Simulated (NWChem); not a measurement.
# M06-2X/6-31G(d,p) (spherical functions) run of CH4O (methanol)

Aim: the vertical ionisation energy of CH4O (methanol) at M06-2X/6-31G** (spherical functions), from 2 runs. 

The results are computed with NWChem 7.3.0.

**Measured values to compare with.**

From NIST CCCBDB, for the gas: vertical ionisation energy 10.96 eV.

The runs below are set against these values where they give the same quantity.

## (1) The system as given

The species is CH4O (6 atoms), meant as a singlet with charge 0. SMILES: `CO`. The coordinates come from a PBE0-D4/def2-TZVP relaxation.

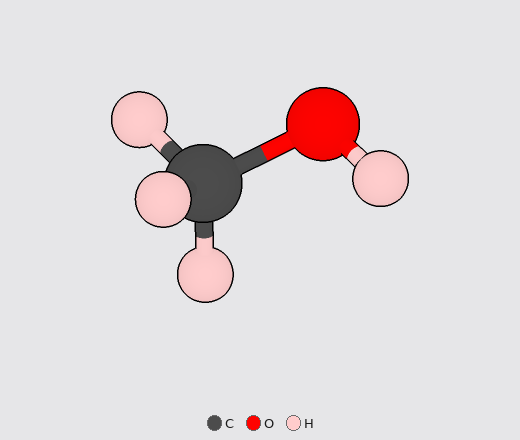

Viewed from a chosen angle; carbon dark grey, oxygen red, hydrogen pink.

## (2) The energy at M06-2X/6-31G(d,p) (spherical functions)

input.xyz

```xyz
6
CH4O energy
C     -0.088400    -0.207400    -0.275700
O     -0.165000     0.316500     1.030100
H     -0.864700    -0.968400    -0.360900
H      0.878800    -0.683600    -0.479200
H     -0.272700     0.554400    -1.043400
H      0.512100     0.988500     1.129100
```

input.nw

```
start input
title "CH4O energy"
memory total 2200 mb
charge 0

geometry units angstroms noautosym nocenter noautoz
load input.xyz
end

basis spherical bse
* library 6-31G**
end

dft
xc m06-2x
grid fine
convergence energy 1e-08
maxiter 100
mulliken
print low
end

task dft energy
```

The run is started by

```sh
$ nwchem input.nw > input.out
```

Standard output:

```text
[...]
 d= 0,ls=0.0,diis     1   -115.6263231470 -1.56D+02  1.09D-02  3.16D-01     1.3
[...]
 d= 0,ls=0.0,diis     8   -115.6622425590 -1.00D-09  6.17D-07  2.07D-09     7.7
         Total DFT energy =     -115.662242559022
      One electron energy =     -237.257548097274
           Coulomb energy =       96.608280881682
    Exchange-Corr. energy =      -15.470980880462
 Nuclear repulsion energy =       40.458005537033
[...]
      Total Density - Mulliken Population Analysis
     ---------------------------------------------
    Atom       Charge   Shell Charges
 -----------   ------   -------------------------------------------------------
    1 C    6     6.10   2.00  0.66  2.04  0.54  0.82  0.06
    2 O    8     8.57   2.00  0.90  2.90  0.94  1.81  0.02
    3 H    1     0.87   0.53  0.32  0.01
    4 H    1     0.90   0.54  0.35  0.01
    5 H    1     0.90   0.54  0.35  0.01
    6 H    1     0.67   0.49  0.14  0.04
[...]
```

It took 8.4 s on 1 thread of Intel Xeon Platinum 8175M at 2.50GHz (Skylake/Cascade Lake), shared host; peak memory 0.11 GiB.

## (3) The doublet cation

ch4o.nw

```
start ch4o
title "CH4O"
memory total 2200 mb
charge 1
geometry units angstroms noautosym nocenter noautoz
 C    -0.088400   -0.207400   -0.275700
 O    -0.165000    0.316500    1.030100
 H    -0.864700   -0.968400   -0.360900
 H     0.878800   -0.683600   -0.479200
 H    -0.272700    0.554400   -1.043400
 H     0.512100    0.988500    1.129100
end
basis spherical bse
 C library 6-31G**
 O library 6-31G**
 H library 6-31G**
end
dft
 xc m06-2x
 mult 2
 grid fine
 convergence energy 1e-08
 iterations 100
 mulliken
 print low
end
task dft energy
```

The run is started by

```sh
$ nwchem ch4o.nw > ch4o.out
```

Standard output:

```text
[...]
 d= 0,ls=0.0,diis     1   -115.0572550851 -1.56D+02  1.26D-02  4.21D-01     1.7
[...]
 d= 0,ls=0.0,diis    12   -115.2636245416 -7.85D-09  4.28D-07  4.97D-10    16.8
[...]
         Total DFT energy =     -115.263624541557
      One electron energy =     -230.767655684429
           Coulomb energy =       90.119023353947
    Exchange-Corr. energy =      -15.072997748108
 Nuclear repulsion energy =       40.458005537033
[...]
      Total Density - Mulliken Population Analysis
     ---------------------------------------------
    Atom       Charge   Shell Charges
 -----------   ------   -------------------------------------------------------
    1 C    6     6.24   2.00  0.68  2.06  0.62  0.84  0.05
    2 O    8     8.10   2.00  0.97  2.78  0.90  1.42  0.03
    3 H    1     0.72   0.51  0.19  0.01
    4 H    1     0.69   0.49  0.19  0.01
    5 H    1     0.69   0.49  0.19  0.01
    6 H    1     0.55   0.46  0.05  0.04
[...]
      <S2> =      0.7544 (Exact =     0.7500)
[...]
```

It took 18 s on 1 thread of Intel Xeon Platinum 8175M at 2.50GHz (Skylake/Cascade Lake), shared host; peak memory 0.11 GiB.

## (4) Results

Level: M06-2X/6-31G** (spherical functions).

```
                                          quantity          value
                        singlet CH4O: total energy  -115.66224 Eh
                      doublet cation: total energy  -115.26362 Eh
                              doublet cation: ⟨S²⟩          0.754
vertical ionisation energy (to the doublet cation)      10.847 eV
```

What this shows: Removing an electron at fixed nuclei costs 10.85 eV (250 kcal/mol). The measured vertical value is 10.96 eV (NIST CCCBDB): this level is 0.11 eV (1.0 %) too low. Mulliken charges (singlet CH4O) run from -0.57 on O2 to +0.33 on H6.
